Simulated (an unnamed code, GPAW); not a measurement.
# Angle-resolved view of the (111) face of Si2Ni (9-atom slab), part 3 of 3

Aim: the bands that angle-resolved photoemission would see on the (111) face of Si2Ni (9-atom slab), and the vacuum level.

The unnamed code and GPAW 26.7.0; DFT, PBE, plane-wave PAW, default files, scalar-relativistic.

So far. Step 2 (The crystal that the slab is cut from): At this lattice the functional leaves a pressure of 3.1 GPa, which widens the bands against the functional's own equilibrium. The starting moments died away, so the state found is non-magnetic. Step 4 (Bands by layer): The largest force component on a free atom is 0.009 eV/Å, so the atoms are at rest for these settings too. The starting moments died away, so the state found is non-magnetic.

## (5) GPAW: core holes

This step: DFT, PBE, PAW datasets of GPAW, plane waves, scalar-relativistic (GPAW 26.7.0).

System of this step: Si2Ni. The cell holds 36 atoms: 24 Si and 12 Ni. Cell: a = 7.645 Å, b = 7.645 Å, c = 20.803 Å, α = 90.0°, β = 90.0°, γ = 60.0°. It derives from Si2Ni. How the cell was made: stoichiometric; both faces alike. Regions: L1, 4 atoms (4 Si); L2, 4 atoms (4 Ni); L3, 4 atoms (4 Si); mid, 12 atoms (8 Si and 4 Ni); rest, 12 atoms (8 Si and 4 Ni). Vacuum lies along c.

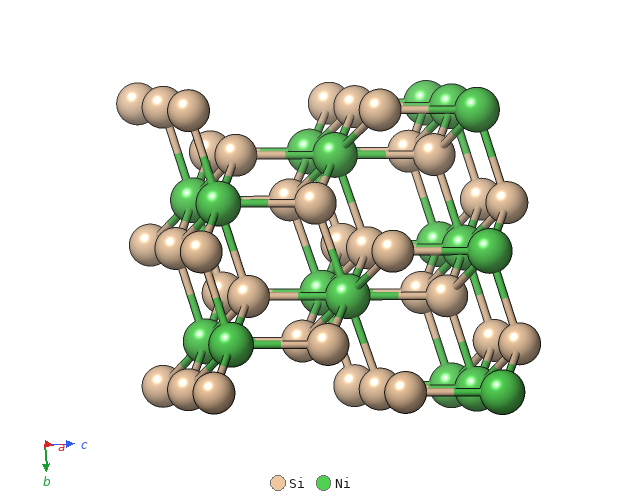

The cell of this step (silicon light orange, nickel green). Bonds to atoms that aren't drawn are left out. Some periodic images of atoms are drawn too.

Core holes in GPAW use datasets generated with one core electron removed, a separate route to the same levels.

Input file run.py:

```python
import json
import numpy as np
from ase import Atoms
from ase.parallel import paropen
from gpaw import GPAW, PW, FermiDirac, Mixer, MixerDif, setup_paths

setup_paths.insert(0, '.')
atoms = Atoms(['Si', 'Si', 'Si', 'Si', 'Ni', 'Ni', 'Ni', 'Ni', 'Si', 'Si', 'Si', 'Si', 'Si', 'Si', 'Si', 'Si', 'Ni', 'Ni', 'Ni', 'Ni', 'Si', 'Si', 'Si', 'Si', 'Si', 'Si', 'Si', 'Si', 'Ni', 'Ni', 'Ni', 'Ni', 'Si', 'Si', 'Si', 'Si'],
              cell=[[7.645239, 0.0, 0.0], [3.822619, 6.620971, 0.0], [0.0, 0.0, 20.802889]],
              scaled_positions=[[0.333333, 0.333333, 0.683806], [0.333333, 0.833333, 0.683806], [0.833333, 0.333333, 0.683806], [0.833333, 0.833333, 0.683806], [0.0, 0.5, 0.649321], [0.0, 1.0, 0.649321], [0.5, 0.5, 0.649321], [0.5, 1.0, 0.649321], [0.166667, 0.166667, 0.614449], [0.166667, 0.666667, 0.614449], [0.666667, 0.166667, 0.614449], [0.666667, 0.666667, 0.614449], [0.0, 0.0, 0.537509], [0.0, 0.5, 0.537509], [0.5, 0.0, 0.537509], [0.5, 0.5, 0.537509], [0.166667, 0.166667, 0.5], [0.166667, 0.666667, 0.5], [0.666667, 0.166667, 0.5], [0.666667, 0.666667, 0.5], [0.333333, 0.333333, 0.462491], [0.333333, 0.833333, 0.462491], [0.833333, 0.333333, 0.462491], [0.833333, 0.833333, 0.462491], [0.166667, 0.166667, 0.385551], [0.166667, 0.666667, 0.385551], [0.666667, 0.166667, 0.385551], [0.666667, 0.666667, 0.385551], [0.333333, 0.333333, 0.350679], [0.333333, 0.833333, 0.350679], [0.833333, 0.333333, 0.350679], [0.833333, 0.833333, 0.350679], [0.0, 0.5, 0.316194], [0.0, 1.0, 0.316194], [0.5, 0.5, 0.316194], [0.5, 1.0, 0.316194]],
              pbc=(True, True, True),
              magmoms=[0.0, 0.0, 0.0, 0.0, 1.0, 1.0, 1.0, 1.0, 0.0, 0.0, 0.0, 0.0, 0.0, 0.0, 0.0, 0.0, 1.0, 1.0, 1.0, 1.0, 0.0, 0.0, 0.0, 0.0, 0.0, 0.0, 0.0, 0.0, 1.0, 1.0, 1.0, 1.0, 0.0, 0.0, 0.0, 0.0])
params = dict(mode=PW(420),
              xc='PBE',
              kpts={'size': (6, 6, 1), 'gamma': True},
              occupations=FermiDirac(0.05),
              nbands=-9,
              maxiter=200,
              txt='gs.txt',
              mixer=MixerDif(0.05, 8, 80))
atoms.calc = calc = GPAW(**params)
atoms.get_potential_energy()
ef = calc.get_fermi_level()
nk, ns = len(calc.get_ibz_k_points()), calc.get_number_of_spins()
out = dict(free=atoms.get_potential_energy(force_consistent=True), ef=ef, nel=calc.get_number_of_electrons(), cell=atoms.cell[:], frac=atoms.get_scaled_positions(wrap=False),
           eig=[[calc.get_eigenvalues(k, s) for k in range(nk)] for s in range(ns)], forces=atoms.get_forces(apply_constraint=False), moments=atoms.get_magnetic_moments())
out['v'] = calc.get_electrostatic_potential().mean(axis=(0, 1))
out['site_potential'] = calc.get_atomic_electrostatic_potentials()
e0 = out['free'] + calc.get_reference_energy()
out['levels'] = {}
for i in [0, 4, 8, 16]:
    hole = atoms.copy()
    hole.calc = GPAW(**{**params, 'charge': -1, 'txt': f'hole{i}.txt', 'setups': {**params.get('setups', {}), i: 'hole' + params.get('setups', {}).get(atoms[i].symbol, '')}})
    out['levels'][i] = hole.get_potential_energy(force_consistent=True) + hole.calc.get_reference_energy() - e0
    with paropen('out.json', 'w') as f:
        json.dump(out, f, default=lambda a: a.tolist())
```

Started as:

```bash
$ gpaw-setup -f PBE Si > setup.log
$ gpaw-setup -f PBE Ni > setup.log
$ gpaw-setup -f PBE --core-hole=2p,1.0 --name=hole Si > setup.log
$ gpaw-setup -f PBE --core-hole=2p,1.0 --name=hole Ni > setup.log
$ OMP_NUM_THREADS=1 mpirun -n 4 gpaw python run.py > run.log
```

Numbers of over 12 decimals in the logs are rounded to 6 here.

What it wrote:

```text
__  _  _
 | _ |_)|_||  |
 |__||  | ||/\| - 26.7.0

units:  Angstrom and eV
cores:  4
OpenMP: True

Versions:

Paths:

Git-hashes:

OMP_NUM_THREADS: 1

Environment variables:
  GPAW_CPUPY:          False
  GPAW_DEBUG:          False
  GPAW_MPI_BACKEND:    cgpaw
  GPAW_MPI_OPTIONS:    None
  GPAW_NO_C_EXTENSION: False
  GPAW_NO_GPU_MPI:     False
  GPAW_TRACE:          False
  GPAW_USE_GPUS:       False

Input parameters:
  mode=PW(ecut=420.0),
  kpts=MonkhorstPack(size=(6, 6, 1), gamma=True),
  maxiter=200,
  mixer=Pulay(name='pulay', nmaxold=8, beta=0.05, weight=80, sigma=0.015, g_ss=None),
  nbands=-9,
  occupations=Occupations(name='fermi-dirac', width=0.05, fixmagmom=False),
  xc=XC(name='PBE')

Diagonalizing LCAO Hamiltonian
Converting LCAO to pw mode

                         Si       Si
                     Ni       Ni

              Ni  Sii  Ni  SiSi

             Si       Si
              Si   Ni  SiSi  Ni   Si

       Si    Ni SiSi  Ni   Si
                   SiSi  Ni  Sii  Ni

             Sii  Ni  Sii  Ni

Atoms  # Å, Bohr magnetons
|    | symbol |        x |        y |         z |    initial magnetic moments |
|----|--------|----------|----------|-----------|-----------------------------|
|  0 |     Si | 3.822616 | 2.206988 | 14.225140 | ( 0.0000,  0.0000,  0.0000) |
|  1 |     Si | 5.733925 | 5.517474 | 14.225140 | ( 0.0000,  0.0000,  0.0000) |
|  2 |     Si | 7.645235 | 2.206988 | 14.225140 | ( 0.0000,  0.0000,  0.0000) |
[...]
|  4 |     Ni | 1.911309 | 3.310485 | 13.507753 | ( 0.0000,  0.0000,  1.0000) |
|  5 |     Ni | 3.822619 | 6.620971 | 13.507753 | ( 0.0000,  0.0000,  1.0000) |
|  6 |     Ni | 5.733929 | 3.310485 | 13.507753 | ( 0.0000,  0.0000,  1.0000) |
[...]
| 30 |     Ni | 7.645235 | 2.206988 |  7.295136 | ( 0.0000,  0.0000,  1.0000) |
| 31 |     Ni | 9.556545 | 5.517474 |  7.295136 | ( 0.0000,  0.0000,  1.0000) |
[...]
| 34 |     Si | 5.733929 | 3.310485 |  6.577749 | ( 0.0000,  0.0000,  0.0000) |
| 35 |     Si | 7.645238 | 6.620971 |  6.577749 | ( 0.0000,  0.0000,  0.0000) |

Unit cell  # Å
| periodic |        x |        y |         z |   lengths |    angles |
|----------|----------|----------|-----------|-----------|-----------|
|      yes | 7.645239 | 0.000000 |  0.000000 |  7.645239 | 90.000000 |
|      yes | 3.822619 | 6.620971 |  0.000000 |  7.645239 | 90.000000 |
|      yes | 0.000000 | 0.000000 | 20.802889 | 20.802889 | 60.000003 |

Number of symmetries: 1
Symmetry operations  # r_c * U_cc + t_c -> r_c
|   | kind |            matrix            |
|---|------|------------------------------|
| 0 |  E   |  1, 0, 0,  0, 1, 0,  0, 0, 1 |

BZ-sampling:
  Number of BZ points: 36
  Number of IBZ points: 20

[...]
maximum number of iterations: 200

SCF iterations
|iter     |      energy | eigst |  dens |  magmom |
|---------|-------------|-------|-------|---------|
|iter:   1| -227.717851 | +1.18 |       | +12.0175|
|iter:   2| -225.390113 | +0.12 | -0.89 | +11.4916|
|iter:   3| -222.501825 | -0.06 | -0.96 | +10.0023|
|iter:   4| -222.523277 | -0.76 | -1.06 |  +9.7803|
|iter:   5| -222.430886c| -0.63 | -1.11 |  +6.9594|
|iter:   6| -222.628900 | -1.28 | -1.27 |  +5.6138|
|iter:   7| -222.510173 | -1.41 | -1.37 |  +4.1894|
|iter:   8| -222.947990 | -1.45 | -1.61 |  +1.9088|
|iter:   9| -222.948647 | -2.03 | -1.83 |  +1.5484|
|iter:  10| -222.981637c| -2.64 | -1.90 |  +1.5058|
|iter:  11| -222.945976c| -1.71 | -1.86 |  +1.2174|
[...]
|iter:  35| -222.968058c| -6.37 | -3.94 |  +0.0628|
|iter:  36| -222.968071c| -6.07 | -3.99 |  +0.0557|
|iter:  37| -222.968081c| -6.18 | -4.08c|  +0.0479|
|iter:  38| -222.968084c| -6.81 | -4.17c|  +0.0464|
|iter:  39| -222.968088c| -6.85 | -4.20c|  +0.0437|
[...]
|iter:  47| -222.968107c| -6.83 | -4.72c|  +0.0053|
|iter:  48| -222.968107c| -7.33 | -4.77c|  +0.0035|
|iter:  49| -222.968107c| -7.53c| -4.94c|  +0.0027|

Converged in 49 steps
Energy contributions relative to reference atoms: (reference = -685688.256978)

Energy contributions:
  Kinetic:         150.183173
  Coulomb:        -103.782274
  Zero:              0.926225
  External:          0.000000
  Xc:             -270.235526
  Entropy:          -0.119409
  Spinorbit:         0.000000
  ----------------------------
  Free energy:    -223.027812
  Extrapolated:   -222.968107

dipole moment: (-146.767374, -84.736178, -0.000272)  # |e|*Ang

Total magnetic moment: (0.000000, 0.000000, 0.002671)

Local magnetic moments
|        x |        y |         z |
|----------|----------|-----------|
| 0.000000 | 0.000000 |  0.000104 |  # Si   0
| 0.000000 | 0.000000 |  0.000104 |  # Si   1
| 0.000000 | 0.000000 |  0.000104 |  # Si   2
[...]
Fermi level: 1.861
Eigenvalues  # (at kpt = [0.000, 0.000, 0.000])
| band index |      eig [eV] | occ [0-1] |      eig [eV] | occ [0-1] |
|------------|---------------|-----------|---------------|-----------|
|          0 |       -63.278 |     1.000 |       -63.278 |     1.000 |
|        ... |               |           |               |           |
|        132 |         0.025 |     1.000 |         0.026 |     1.000 |
|        133 |         0.025 |     1.000 |         0.026 |     1.000 |
[...]
|        147 |         2.322 |     0.000 |         2.322 |     0.000 |
|        ... |               |           |               |           |
|        158 |         3.558 |     0.000 |         3.558 |     0.000 |

No gap
No difference between direct/indirect transitions

Forces  # eV/Ang
|        x |        y |        z |
|----------|----------|----------|
[...]
| -0.00002 | -0.00000 | -0.07567 |  # Si  34
| -0.00001 |  0.00001 | -0.07567 |  # Si  35

```

The run was cut off at its time limit.

## (6) Results

```json
{
 "work function": "4.47 eV",
 "Ni 3d centre of the filled part above −10 eV, from the plotted curve, middle": "-3.75 eV"
}
```

In words: The Fermi level of the (111) face of Si2Ni (9-atom slab) lies 4.47 eV below the vacuum. Only the strongest levels a point were stored, too few to count surface states. At 21.2 eV the valence spectrum has its highest listed peaks within 10.8 eV at 3.2 eV (Ni 3d) and 4.8 eV (Ni 3d). At 1486.7 eV the valence spectrum has its highest listed peaks within 13 eV at 3.2 eV (Ni 3d) and 4.7 eV (Ni 3d). The shell named is the one with most of the intensity, cross sections included, not always the one with most states there. In the main run, from 1486.7 eV towards hard X-rays the Si 3s share grows by 38 points, as its cross section falls more slowly with photon energy than those of the shells it gains on. Small or evenly spaced maxima in the DOS and spectra can be ripples of the k-mesh or the slab's few quantum-well levels. The slab's own atoms span 7.6 Å, so bulk bands appear as a few quantum-well levels, and states of the two faces can mix.

[Logs are printed without paths, hosts, clocks, repeated set-up lines and the standing remarks that a program may print on its own settings, such as how far it seeks lower states.]

[Hosts, paths, dates, database ids (printed as entryN), source tags and the programs' standing remarks are cut or masked in the printed files.]

[Maps of the electrostatic potential energy from the unnamed code leave out the sawtooth potential of an applied field or a dipole correction, so their vacuum need not be flat; work functions include it.]
